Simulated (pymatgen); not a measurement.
# Cu₃SbS₄ seen with X-rays and with neutrons

Cu₃SbS₄ (space group I4̄2m, No. 121), with a = 5.391 Å and c = 10.763 Å. Both patterns were computed from this one structure by kinematic theory, for Cu Kα radiation (1.5418 Å) and neutrons of 2.41 Å (nuclear scattering alone). The axis Q = 4π sin θ/λ doesn’t depend on the wavelength, so lines of the same planes stand at the same place.

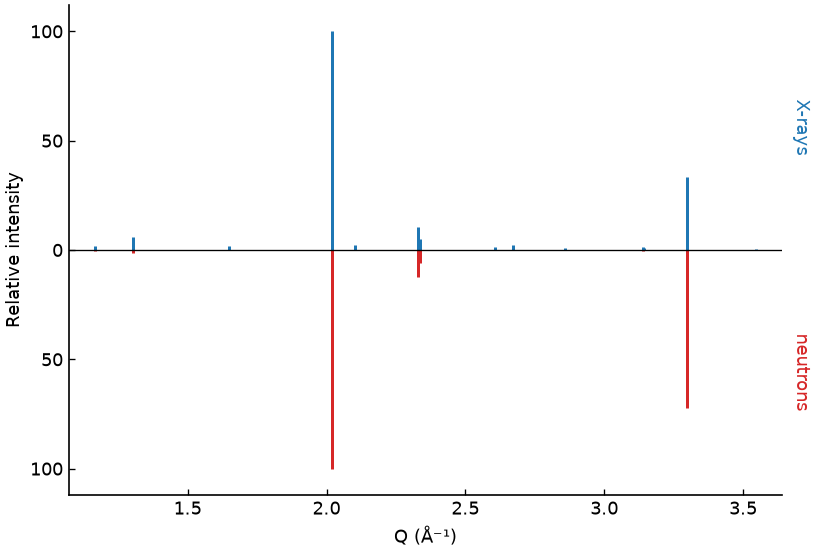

(112), at d = 3.111 Å, is the strongest line with both in the range shown. (204) goes from 33 % with X-rays to 72 % with neutrons. X-rays scatter from electrons, so Sb with 51 of them outweighs S with 16, and the atoms' scattering falls off towards high Q. Neutrons scatter from nuclei, without such a fall-off, and with scattering lengths that have nothing to do with the number of electrons: 5.6 fm for Sb, 7.7 fm for Cu and 2.8 fm for S. The X-ray pattern was computed with B factors of 1.1 to 2.1 Å², the neutron pattern with B factors of 0.3 to 0.6 Å². Both patterns are scaled to their strongest line in the range shown; lines under about 0.5 % are missing.

Measured cost of the runs behind these results (pymatgen, Cu3SbS4), all on 1 thread of Arm Neoverse N1, shared host:

| run | wall time |
| --- | --- |
| X-ray powder pattern | 1.9 s |
| neutron powder pattern | 1.9 s |
